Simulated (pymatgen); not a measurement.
# Pb₂MoO₅: X-ray and neutron lines compared

Pb₂MoO₅ (space group C2/m, No. 12), a = 14.222 Å, b = 5.785 Å, c = 7.326 Å and β = 114.2°. Both patterns were computed from this one structure by kinematic theory, for X-rays of 0.5 Å and neutrons of 2.52 Å (nuclear scattering alone). The axis Q = 4π sin θ/λ doesn’t depend on the wavelength, so lines of the same planes stand at the same place.

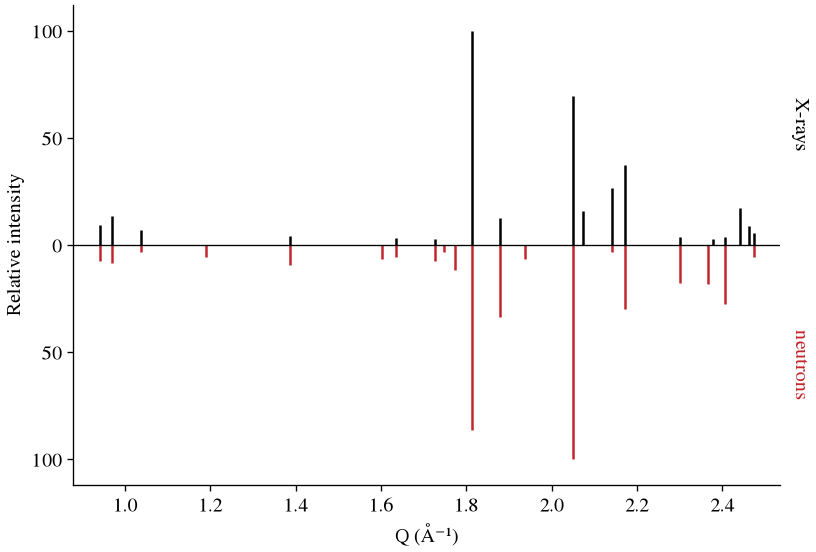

In the range that both cover, (310) (d = 3.464 Å) is the strongest line with X-rays and (112̄) (d = 3.065 Å) with neutrons. (112̄) goes from 70 % with X-rays to 100 % with neutrons. X-rays scatter from electrons, so Pb with 82 of them outweighs O with 8, and the atoms' scattering falls off towards high Q. Neutrons scatter from nuclei, without such a fall-off, and with scattering lengths that have nothing to do with the number of electrons: 9.4 fm for Pb, 6.7 fm for Mo and 5.8 fm for O. Both patterns are scaled to their strongest line in the range shown; lines under about 2 % are missing.

Wall times of the underlying runs (pymatgen, MoPb2O5), all on 1 thread of Arm Neoverse V1, shared host:

| run | wall time |
| --- | --- |
| X-ray powder pattern | 1.5 s |
| neutron powder pattern | 1.5 s |
